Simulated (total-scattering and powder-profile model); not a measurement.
# Reading crystallite size from peak widths: Sc₂CdSe₄

Sc₂CdSe₄ in the cubic space group Fd3̄m, with a = 11.291 Å (computed by DFT). The lines were simulated for Cu Kα₁ and Kα₂ radiation with everything equal but the crystallites: large ones, ones of 8 nm and 5 nm, and ones with a microstrain of 0.4 %. The left panel shows the shape that the simulation gives one line, without its neighbours; the right one shows the widths of all lines. All widths are those of the Kα₁ line alone; the Kα₂ line beside it widens the peak that is measured.

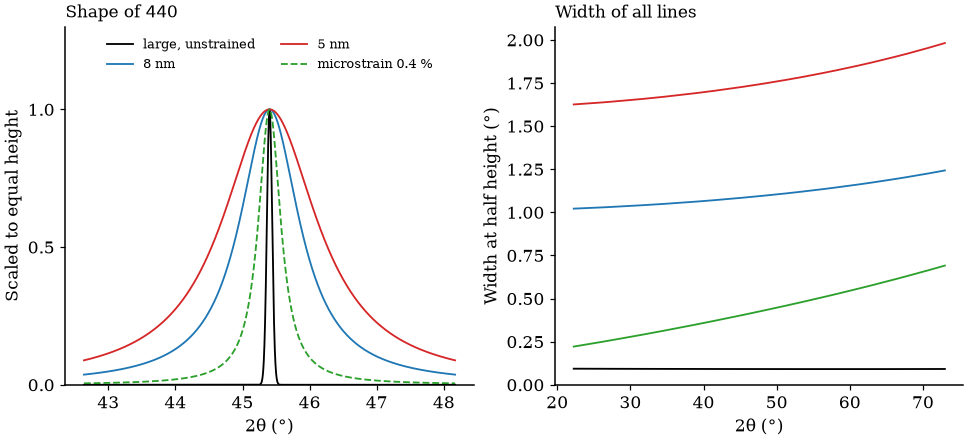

(440) at 45.4° is 0.091° wide for large, unstrained crystallites, which is the instrument's share, and 1.728° for crystallites of 5 nm. Scherrer's formula D = 0.9λ/(β cos θ), with the difference of 1.637° as β, gives 5.3 nm, close to the 5 nm put in. Microstrain, a spread of the lattice constants, broadens lines by 4ε tan θ and so acts most at high angles (0.222° to 0.691° wide over this range at 0.4 %), while the size broadens them by 1/cos θ, nearly evenly at low angles. That difference tells the two apart. The run says nothing on whether this crystal structure is the stable one.
